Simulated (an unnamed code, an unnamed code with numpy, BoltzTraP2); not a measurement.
# AgCl (Chlorargyrite): polar coupling, polarons and model mobilities

Wanted: Fröhlich constants, polaron energies and a first estimate of mobilities in AgCl (Chlorargyrite).

Main program and level: unnamed code; DFT LDA, scalar-relativistic, plane waves, PAW.

The database entry behind the starting cell differs from later determinations by our own check (an axis about 1.4 % short against later determinations), so it need not match the best structure at ambient conditions.

### 1. Set-up

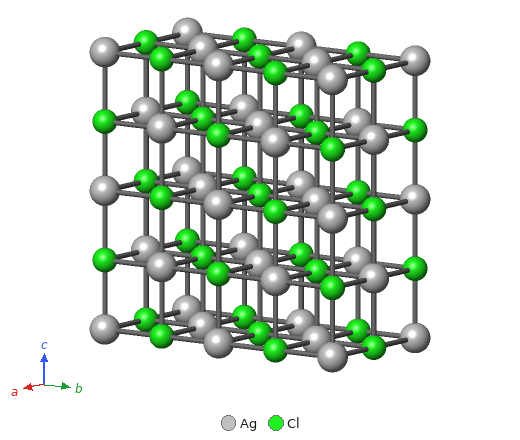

The cell as given, from a free direction (silver light grey, chlorine green). 1×2×2 cells are drawn. This picture shows the conventional cell, with its axes. Some periodic images of atoms are drawn too.

### 2. The cell as tabulated

The cell keeps its given size, so that the results do not carry the functional's error in volume. Symmetry or small forces leave the ions in place.

Input file input.yaml:

```yaml
crystal:
  lattice:
    - [0.0, 2.735, 2.735]
    - [2.735, 0.0, 2.735]
    - [2.735, 2.735, 0.0]
  atoms:
    - { symbol: Ag, position: [0.0, 0.0, 0.0] }
    - { symbol: Cl, position: [0.5, 0.5, 0.5] }
kpoints:
  mp_grid: { grid: [8, 8, 8] }
hamiltonian:
  xc: lda
scf:
  occupations: { method: gaussian, width: 0.02 }
output:
  forces: true
  stress: true
  eigenvalues: true
  populations: true
  write_density: true
  write_potential: true
  elf: true
  volumetric_format: npy
```

Started as:

```
$ dft run input.yaml --threads 4 --pin off --max-ram 9216MiB --backend cpu --events-out ev --progress --plain --runs-dir out
```

Numbers of over 12 decimals in the logs are rounded to 6 here.

What it wrote:

```text
Engine: dft, aarch64-unknown-linux-gnu
Pseudopotentials: kind: paw
Pseudopotential: Ag, paw, valence charge 19, recommended cutoff 420 eV (normal), Ag.paw
Pseudopotential: Cl, paw, valence charge 7, recommended cutoff 420 eV (normal), Cl.paw
Functional definition: SPW92
  exchange = slater_x
  correlation = pw_c
Crystal: 2 atoms, lattice volume = 40.917 Å³
Basis set: ecut = 420 eV, 821 PW (Γ)
[...]
k-point 1: bands = [... 9 lower, 5.8828, 6.1520, 6.8128, 6.8128, 9.9001, 17.6926, 18.7423, 18.7423]
  k-point 2: bands = [... 9 lower, 6.0266, 6.3079, 7.6352, 7.6352, 11.2594, 16.0573, 17.4094, 17.4094]
  k-point 28: bands = [... 9 lower, 6.3373, 6.3778, 6.3822, 7.1641, 12.5408, 16.1674, 16.1674, 16.2549]
--- Löwdin populations: 2 sites ---
  site symbol       q [e]
     0     Ag     18.4512
     1     Cl      7.4504
  spilling = 0.003783 (of n_electrons = 26.000000)
[key lines of the parts left out:]
SCF converged after 7 iterations
Free energy (F): -8502.895860 eV
Fermi energy:    8.821496 eV
P = ⅓ Tr σ = -3.7715 GPa (-37.715 kbar)
```

Wall time 0.96 s (4 threads of Arm Neoverse V1, shared host); peak memory 0.3 GiB.

This step gave:

* free energy: -8502.8959 eV
* pressure: -3.772 GPa
* energy per atom: -4251.4479 eV
* volume per atom: 20.46 Å³
* VBM k: 0, 0, -0.5
* CBM k: 0, 0, 0
* gap on the ground-state mesh: 0.6125 eV
* direct gap on the ground-state mesh: 3.087 eV

At this level the gap is 0.61 eV on the k-mesh of the self-consistent run, which can miss the band edges.

### 3. Curvature at the band edges

Central differences along 13 directions give the curvature at each extremum. Two step lengths are used, which the caption names.

input.yaml, the sections that differ from step 2:

```yaml
scf:
  occupations: { method: gaussian, width: 0.01 }
  n_extra_bands: 8
output:
  eigenvalues: true
  eigenstates:
    kpoints:
      - [0.0, 0.0, 0.0]
      - [0.0, 0.00348231, 0.00348231]
      - [0.00348231, 0.0, 0.00348231]
      - [0.00348231, 0.00348231, 0.0]
      - [0.002462365, 0.002462365, 0.00492473]
      - [-0.002462365, 0.002462365, 0.0]
      - [0.002462365, 0.00492473, 0.002462365]
      - [-0.002462365, 0.0, 0.002462365]
      [... 98 more points cut here ...]
checkpoint:
  read: start.run
  write: ck
  compress: false
  write_wavefunctions: false
  write_every: 100000
# crystal, kpoints, hamiltonian: as in step 2
```

What it wrote:

```text
[...]
Crystal: 2 atoms, lattice volume = 40.917 Å³
Basis set: ecut = 420 eV, 821 PW (Γ)
Bands: 21, of which v1, the nominal top of the filled ones, is band 13 counted from 1 (12 counted from 0)
Symmetry: 48 space group operations
[...]
k-points: 29 of 512
[...]
--- Band table (eV; the first three rows and the last of 29) ---
  k-point 0: bands = [... 9 lower, 5.8616, 6.0379, 6.0379, 6.0379, 9.1271, 19.0595, 19.0595, 19.0595, ... 4 higher]
  k-point 1: bands = [... 9 lower, 5.8828, 6.1520, 6.8128, 6.8128, 9.9001, 17.6926, 18.7423, 18.7423, ... 4 higher]
  k-point 2: bands = [... 9 lower, 6.0266, 6.3079, 7.6352, 7.6352, 11.2594, 16.0573, 17.4094, 17.4094, ... 4 higher]
  k-point 28: bands = [... 9 lower, 6.3373, 6.3778, 6.3822, 7.1641, 12.5408, 16.1674, 16.1674, 16.2549, ... 4 higher]
[key lines of the parts left out:]
SCF converged after 2 iterations
Free energy (F): -8502.895860 eV
Fermi energy:    8.820986 eV
```

Run time: 1.5 s. Hardware: 4 threads; peak memory 0.29 GiB.

This step gave:

| Property | Result |
| --- | --- |
| gap | 0.6125 eV |
| least direct gap at the extrema | 3.089 eV |

Principal masses from central differences at 0.008 and 0.03 1/Å; none where several bands meet, where no mass tensor could be fitted or where the gap at the point is too small for a parabola. Band extrema:

```csv
band,point,k1,k2,k3,valleys in the zone,degeneracy,E - E_VBM (eV),direct gap there (eV),m1 (m_e),m2 (m_e),m3 (m_e),DOS mass of one valley (m_e),conductivity mass (m_e),non-parabolicity (1/eV)
conduction,Γ,0,0,0,1,1,0.6125,3.089,0.246,0.246,0.246,0.246,0.246,-
valence,L,0,0,-0.5,4,2,0,3.84,-,-,-,-,-,-
```

The refined gap is 0.613 eV, within a few meV of the value on the ground-state mesh.

### 4. Deformation potentials

Levels of different cells share no zero. Differences between bands need none; single edges are taken against the potential at the nuclei and a deep semicore band.

This step: DFT LDA, scalar-relativistic, plane waves, PAW (unnamed code with numpy post-processing).

Numbers from this step:

```yaml
bulk_modulus: 49 GPa
conduction_volume_potential: -3.517 eV, from the deepest semicore band
valence_volume_potential: -3.463 eV, from the deepest semicore band
c11: 60.8 GPa
c12: 43 GPa
c44: 7.1 GPa
effective_acoustic_potentials: 3.52 eV, electrons, as the scattering model takes them: the volume part, with a shear part where a uniaxial potential or b and d were obtained; below cubic symmetry the r.m.s. over the strain directions that were run, each counted once
volume_deformation_potential_of_the_gap: -0.054 eV, dE_gap/dlnV
pressure_coefficient_of_the_gap: 1.1 meV/GPa
```

Central differences at +-0.005; hydro per unit volume strain; trig: xy = yz = xz; mean over a degenerate set; potential at the nuclei: smooth potential under a Gaussian of 0.2 Å, mean over atoms; neither reference gives absolute potentials. Deformation, by row:

```csv
strain,band,point,kx (Å⁻¹),ky (Å⁻¹),kz (Å⁻¹),"dE/d(strain), from the electrostatic potential at the nuclei (eV)",the same from the deepest semicore band (eV),lowest branch less the mean (eV),highest branch less the mean (eV)
hydro,conduction,Γ,0,0,0,-3.864,-3.517,-,-
hydro,valence,L,-0.574,0.574,-0.574,-3.81,-3.463,0,0
zz,conduction,Γ,0,0,0,-3.861,-3.517,-,-
zz,valence,L,-0.574,0.574,-0.574,-3.807,-3.463,-3.261,3.261
trig,conduction,Γ,0,0,0,0,0.002,-,-
trig,valence,L,-0.574,0.574,-0.574,0.8,0.802,-2.228,2.228
trig,valence,L,-0.574,-0.574,-0.574,-2.405,-2.403,0,0
```

One per cent more volume, by uniform scaling, moves the gap of 0.61 eV by -1 meV.

### 5. Linear response at Γ

The response to fields and displacements at Γ gives ε∞, the Born charges and the optical modes.

This step: DFT LDA, scalar-relativistic, plane waves, PAW (unnamed code).

input.yaml, the sections that differ from step 3:

```yaml
scf:
  occupations: { method: fixed }
output:
  eigenvalues: true
phonons:
  method: dfpt
  dielectric: true
  rigid_motions: translations
# crystal, kpoints, hamiltonian: as in step 3
# checkpoint: removed
```

What it wrote:

```text
[...]
Crystal: 2 atoms, lattice volume = 40.917 Å³
Basis set: ecut = 420 eV, 821 PW (Γ), exchange–correlation on 54×54×54 points (8 copies of the dense FFT grid, shifted against one another)
Bands: 17, of which v1, the nominal top of the filled ones, is band 13 counted from 1 (12 counted from 0)
[... 1 set-up line as in the run before ...]
k-points: 59 of 512 (irreducible under 8 space group operations, time reversal used)
[...]
optical modes at Γ + LO–TO along q̂ = [1.0000, 0.0000, 0.0000]:
      ω (cm⁻¹)  modes    IR ((D/Å)²/amu)
[...]
optical modes at Γ + LO–TO along q̂ = [0.0000, 1.0000, 0.0000]:
      ω (cm⁻¹)  modes    IR ((D/Å)²/amu)
         98.17      2             3.6042
        162.23      1             1.8021
  optical modes at Γ + LO–TO along q̂ = [0.0000, 0.0000, 1.0000]:
      ω (cm⁻¹)  modes    IR ((D/Å)²/amu)
         98.17      2             3.6042
        162.23      1             1.8021
[key lines of the parts left out:]
SCF converged after 7 iterations
Free energy (F): -8502.895861 eV
Fermi energy:    8.514576 eV
```

It took 16 s on 4 threads; peak memory 0.48 GiB; 56 s of CPU time.

This step gave:

```yaml
gamma_frequencies: 0, 0, 0, 98.17, 98.17, 98.17 cm⁻¹ (negative: imaginary), no LO-TO term
point_group: m-3m
```

ε∞:

```
5.63 0.00 0.00
0.00 5.63 0.00
0.00 0.00 5.63
```

ε₀ (ions relaxed, fixed cell):

```
15.38  0.00  0.00
 0.00 15.38  0.00
 0.00  0.00 15.38
```

Born charge (rows field, columns displacement) (e), principal values of the symmetric part by kind of site:

```csv
atom,atoms with these values,low,middle,high,mean
Ag1,1,1.44,1.44,1.44,1.44
Cl2,1,-1.44,-1.44,-1.44,-1.44
```

In full for Cl2:

```
-1.44  0.00  0.00
 0.00 -1.44  0.00
 0.00  0.00 -1.44
```

Transverse modes. Infrared lines, with heights relative to the strongest:

```csv
position (cm⁻¹),label,"IR intensity ((D/A)^2/amu), degenerate modes summed, relative"
98,T1u,100
```

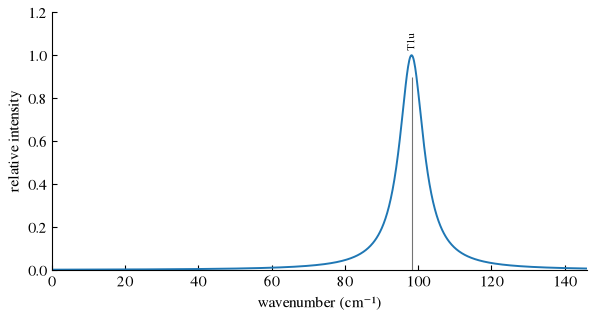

The infrared spectrum, broadened with Lorentzians of width 8 cm⁻¹; bars mark the lines.

No LO-TO term; unit eigenvectors of the mass-weighted matrix. Modes at Γ, with each element's share of the kinetic energy:

```csv
mode,frequency (cm⁻¹),symmetry,Ag %,Cl %
1,0.0,T1u,75,25
2,0.0,T1u,75,25
3,0.0,T1u,75,25
4,98.2,T1u,25,75
5,98.2,T1u,25,75
6,98.2,T1u,25,75
```

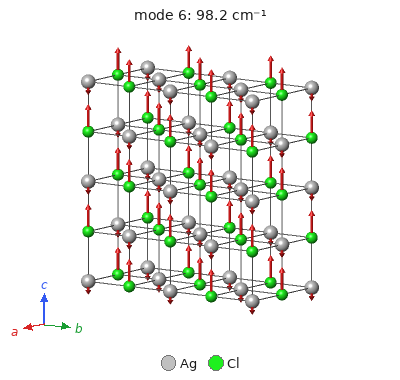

Displacement patterns of mode 6 at Γ; arrows are exaggerated. 1×2×2 conventional cells are drawn. Some periodic images of atoms are drawn too.

The ions raise the dielectric constant from 5.63 to 15.4, as means over the axes. At Γ itself the modes leave out the LO-TO term; with it the longitudinal polar modes lie above their transverse partners.

### 6. Polaron and mobility models

The masses and dielectric data now enter closed formulas: Feynman's polaron for polar coupling, and, with the potentials and the stiffness, relaxation times for acoustic, polar and impurity scattering.

This step: DFT LDA, scalar-relativistic, plane waves, PAW (unnamed code with numpy post-processing).

This step gave:

- electron hydrogenic level: 14.2 meV, effective-mass donor or acceptor, conductivity mass and static constant
- electron bohr radius: 33.1 Å
- hole hydrogenic level: 40.5 meV, effective-mass donor or acceptor, conductivity mass and static constant
- hole bohr radius: 11.6 Å
- Wannier exciton binding: 78.3, 10.5 meV, with eps_inf and with eps_static

Parabolic valleys; elastic rates added, polar scattering with in-scattering (Rode's ladder). Electrons at 300 K, model:

```csv
n = N_ionised (cm^-3),mobility (cm²/Vs),|S| (uV/K),conductivity (S/cm),power factor (uW/cm K²)
1.00e15,115,913,0.0185,0.0154
1.00e16,115,715,0.184,0.0943
1.00e17,113,519,1.81,0.489
1.00e18,108,330,17.4,1.89
1.00e19,117,155,187,4.48
1.00e20,158,43,2530,4.74
```

Isotropic Froehlich model, one effective LO mode; binding, v, w, mass and radius near 0 K, while the mobility takes v and w at 300 K. Polarons, by row:

```csv
carrier,Froehlich alpha,alpha hw (meV),Feynman binding energy (meV),v,w,model mass v²/w² (band masses),radius (Å),Hellwarth mobility at 300 K (cm²/Vs)
electron,1.45,29.2,29.9,3.12,2.75,1.28,57.9,87.3
hole,3.53,70.9,75.2,3.5,2.4,2.12,14.5,8.48
```

300 K, model. Mobility, electron, mobility against carriers:

```csv
carriers (cm^-3),"mobility, electron, mobility (cm²/Vs)"
1.0e15,115
1.0e16,115
1.0e17,113
1.0e18,108
1.0e19,117
1.0e20,158
```

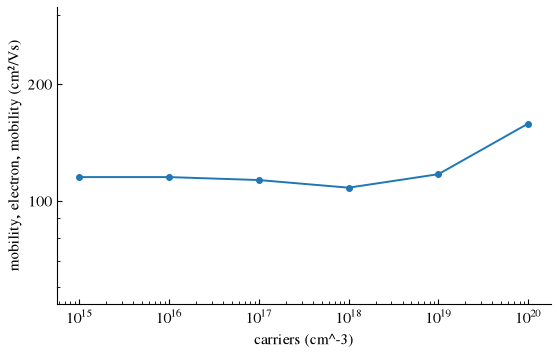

Mobility, electron, mobility against carriers.

Models at n = N_ionised = 1e16 cm^-3; no intervalley or optical deformation scattering. Table of electron mobility by temperature; values in cm²/Vs:

```csv
temperature (K),Hellwarth polaron,acoustic,polar optical,impurity,total
100,279,50500,727,29700,658
150,158,27500,283,47200,273
200,118,17900,179,66300,175
300,87.3,9740,117,1.1e5,115
400,73.3,6330,95.1,1.6e5,93.2
500,65,4530,83.2,2.0e5,81.1
700,54.8,2730,69.5,3.2e5,67.1
```

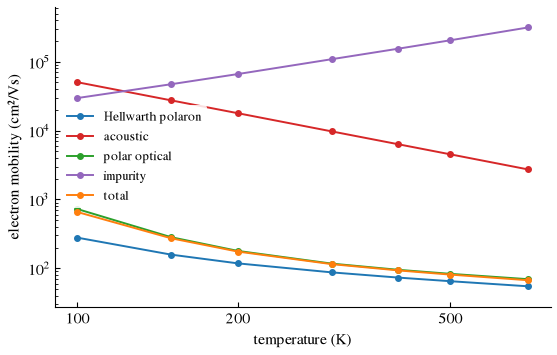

Electron mobility against temperature.

Models at n = N_ionised = 1e16 cm^-3; no intervalley or optical deformation scattering. Hole mobility, Hellwarth polaron against temperature:

```csv
temperature (K),"hole mobility, Hellwarth polaron (cm²/Vs)"
100,23.2
150,13.6
200,10.7
300,8.48
400,7.5
500,6.9
700,6.13
```

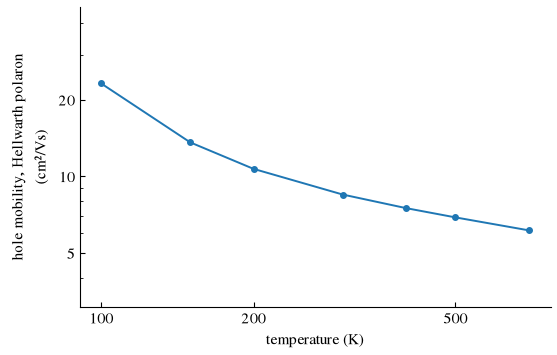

Hole mobility, Hellwarth polaron, plotted against temperature.

Formulas: α = (e²/4πε₀ħ)(1/ε∞ − 1/ε₀)√(m/2ħω) with the density-of-states mass of one valley; Feynman's variational v and w at temperature (Ōsaka), with Hellwarth's mobility on the conductivity mass; acoustic rate ∝ D² kT g(E)/C; Brooks–Herring impurities; elastic rates added at each energy, and the polar term solved with its in-scattering on Rode's ladder of energies E ± ħω; hydrogenic level 13.6 eV · m/ε₀² on the conductivity mass. The relaxation-time rows were computed again from the same inputs, since a first pass had left out the in-scattering and read low.

The models took:

| Property | Result |
| --- | --- |
| masses from | DFT LDA, scalar-relativistic, plane waves, PAW  |
| coupling from | DFT LDA, scalar-relativistic, plane waves, PAW  |
| ε∞ | 5.631  |
| ε static | 15.38  |
| LO energy | 20.11 meV, effective (Hellwarth-Biaggio B) |
| longitudinal modulus | 59.3 GPa |
| potential reference | deepest semicore band  |
| electron DOS mass | 0.246 m_e, one valley and band |
| electron conductivity mass | 0.246 m_e |
| electron valleys or bands | 1  |
| electron deformation potential | 3.52 eV (0.5 at least) |
| hole DOS mass | 1.45 m_e, one valley and band |
| hole conductivity mass | 0.704 m_e |
| hole valleys or bands | 8  |

### 7. Summary of results

```
electron polaron                           : α = 1.45, binding 29.9 meV, Hellwarth mobility (polar modes) 87.3 cm²/Vs at 300 K
hole polaron                               : α = 3.53, binding 75.2 meV, Hellwarth mobility (polar modes) 8.48 cm²/Vs at 300 K
electron mobility, model, 300 K, 1e17 cm⁻³ : 113 cm²/Vs
electron hydrogenic level                  : 14.2 meV, effective-mass donor or acceptor, conductivity mass and static constant
electron bohr radius                       : 33.1 Å
hole hydrogenic level                      : 40.5 meV, effective-mass donor or acceptor, conductivity mass and static constant
hole bohr radius                           : 11.6 Å
Wannier exciton binding                    : 78.3, 10.5 meV, with eps_inf and with eps_static
```

The relaxation-time mobilities include in-scattering, computed again from the inputs after a first pass without it. Both carriers couple with intermediate strength, and form large polarons of raised mass. No relaxation-time mobility is given for the hole: its polar coupling is too strong for a scattering picture. The continuum model cannot tell whether a carrier traps itself on a few atoms, as holes do in many halides and oxides. Two models stand side by side: the polaron model dresses the carrier and counts polar modes alone, while the relaxation-time model keeps the bare mass and adds acoustic and impurity scattering, so their mobilities need not agree. Hellwarth's formula also reads low where kT is well under the phonon energy, by about 3kT/2ħω. For electrons at 300 K and 1e16 cm⁻³ the polar optical scattering limits the model's mobility. These are closed-form models on parabolic, isotropic bands, good for trends. They leave out intervalley, optical deformation and piezoelectric scattering, so where polar coupling is weak the mobilities can be several times too high, for holes up to ten times. Semilocal functionals usually give gaps that are too small, and light masses that are too light along with them. Spin–orbit coupling is left out, which can shift and split bands of the heavier elements. The cell is held at the given size, where this functional leaves a pressure of -3.8 GPa; gaps, masses and elastic constants belong to that cell.

[Launcher and loader lines and one remark on files are left out of these logs.]

[Logs are printed without paths, hosts, clocks, repeated set-up lines and the standing remarks that a program may print on its own settings, such as how far it seeks lower states.]

[Hosts, paths, dates, database ids (printed as entryN), source tags and the programs' standing remarks are cut or masked in the printed files.]
